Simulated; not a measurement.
In doubt: masses and optical values from hybrid runs of this build are listed as unsure (in some of the runs), which bears on the screening that GW takes from such a start; one-shot GW on d or f shells is unsure (in some of the runs), so the values of those runs are not to be relied on.

System: FeS2 (Pa-3).

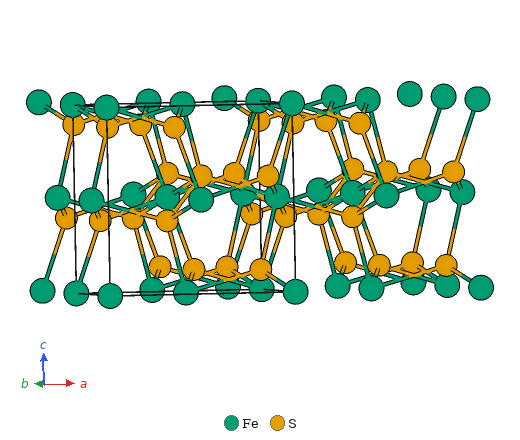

The structure (iron teal, sulfur orange). Bonds to atoms that aren't drawn are left out. 2×2×1 cells are drawn. Some periodic images of atoms are drawn too.

Symmetry: Pa-3, No. 205, cubic system. The conventional cell has a = 5.418 Å, b = 5.418 Å, c = 5.418 Å, α = 90.00°, β = 90.00°, γ = 90.00°. Nearest to Fe lie 6 S at 2.26 Å. S has 1 S at 2.16 Å and 3 Fe at 2.26 Å nearest. Farther neighbours and most contacts between anions are not listed.

```
Fe S
1.0
     5.41780    0.00000    0.00000
     0.00000    5.41780    0.00000
     0.00000    0.00000    5.41780
Fe S
4 8
Direct
  0.00000 0.00000 0.00000
  0.50000 0.00000 0.50000
  0.50000 0.50000 0.00000
  0.00000 0.50000 0.50000
  0.38482 0.38482 0.38482
  0.11518 0.61518 0.88482
  0.88482 0.11518 0.61518
  0.61518 0.88482 0.11518
  0.61518 0.61518 0.61518
  0.88482 0.38482 0.11518
  0.11518 0.88482 0.38482
  0.38482 0.11518 0.88482
```

The cell and positions come from the Crystallography Open Database and are kept as given unless a step says otherwise. PAW set soft_2, made with PBE.

Gaps computed with an electronic-structure code without a self-energy: HSE06 2.21 eV, PBE0 2.95 eV and LDA 0.55 eV.

Q: Estimate the G0W0@HSE06 gap with 4×4×4 mesh, 872 empty bands, screening to 180 eV, default PAW files.

About 1.04 eV: on its mesh the run moves the gap from 2.21 eV by −1.17 eV. Among the scalar-relativistic levels given, LDA is nearest (−0.49 eV). Bands and cutoff are finite, so the gap is not at the basis limit. The miss can reach some tenths of an eV and take either sign; the mesh is an error of its own. The runs have no spin polarisation. For a closed low-spin shell that is the natural state; where a d or f shell is open it is a constraint, and the gap is then not the crystal's own. With d states at the gap, one-shot GW leans hard on its start.

Wall times in the study that this comes from, which may hold more runs than are used here (FeS2, 12 atoms, k-mesh 4×4×4, cutoff 420 eV), all on 1 × NVIDIA H100 80GB HBM3 (shared by up to 6 runs) with 3 threads of AMD EPYC 7R13 (Zen 3), shared host:

| run | level | empty bands | screening cutoff | frequencies | wall time |
| --- | --- | --- | --- | --- | --- |
| SCF and bands | HSE06 | – | – | – | 46 s |
| G0W0 | HSE06 | 872 | 180 eV | contour deformation | 3.7 min |
| SCF and bands | PBE0 | – | – | – | 37 s |
| SCF and bands | LDA | – | – | – | 7.1 s |

[Paths, hosts, dates, memory and timing lines, banners, echoed tables and standing remarks are left out of the program output.]

[Logs are printed without paths, hosts, clocks, repeated set-up lines and the standing remarks that a program may print on its own settings, such as how far it seeks lower states.]

[Runs of the session that timed out or met a known fault of the program may be left out.]

[Cells called generated may have been cut or substituted from an entry of the Crystallography Open Database or the Materials Project.]

[Hosts, paths, dates, database ids (printed as entryN), source tags and the programs' standing remarks are cut or masked in the printed files.]
